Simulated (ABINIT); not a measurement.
# The band structure of LiF

Griceite (LiF) in the cubic space group Fm3̄m, a = 4.028 Å. The bands below were calculated in ABINIT with the LDA functional (a plane-wave cutoff of 980 eV). Dots are the computed points. Zero is the top of the valence band.

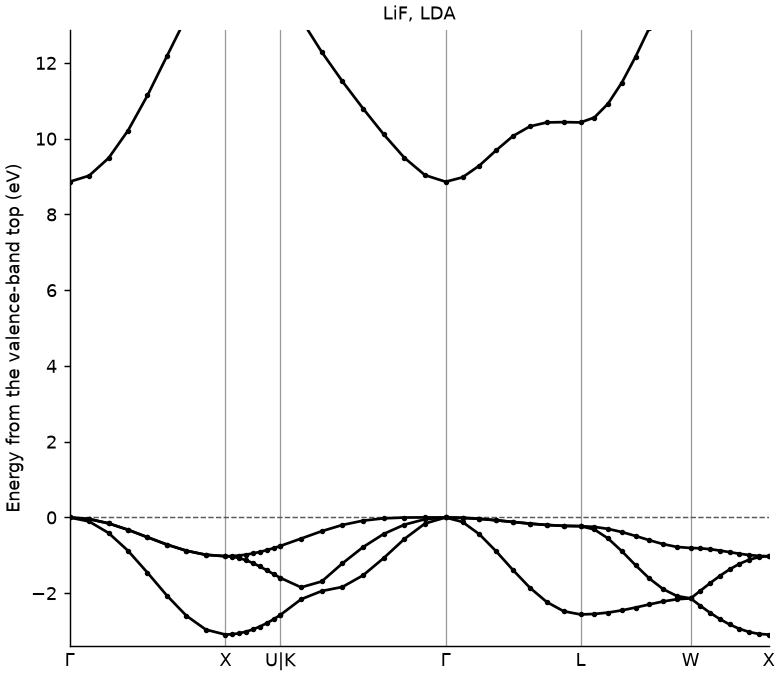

On the lines shown, the highest filled state is between Γ and K (about 13 % of the way from Γ), the lowest empty one at Γ. The gap is 8.86 eV, only 1 meV less than the smallest vertical one. The uppermost set of filled bands, three in number, spans 3.1 eV on these lines. LDA as a rule gives too small a gap, so the measured one is probably larger.

| point | highest filled (eV) | lowest empty (eV) | difference (eV) |
| --- | --- | --- | --- |
| Γ | 0.00 | 8.86 | 8.86 |
| X | −1.02 | 14.43 | 15.46 |
| U | −0.75 | 14.11 | 14.87 |
| K | −0.75 | 14.11 | 14.87 |
| L | −0.23 | 10.43 | 10.66 |
| W | −0.81 | 14.67 | 15.48 |

Some of these levels lie outside the frame of the plot.

Measured cost of this study's runs, whether or not they are used above (ABINIT, LDA, LiF, 2 atoms, cutoff 36 Ha), all on 4 MPI ranks of Arm Neoverse V2, shared host:

| run | k-mesh | wall time |
| --- | --- | --- |
| SCF | 8×8×8 | 3.4 s |
| bands | – | 2.9 s |

Each time is that of one step. Some steps read the files of earlier runs, which need not all be listed here.
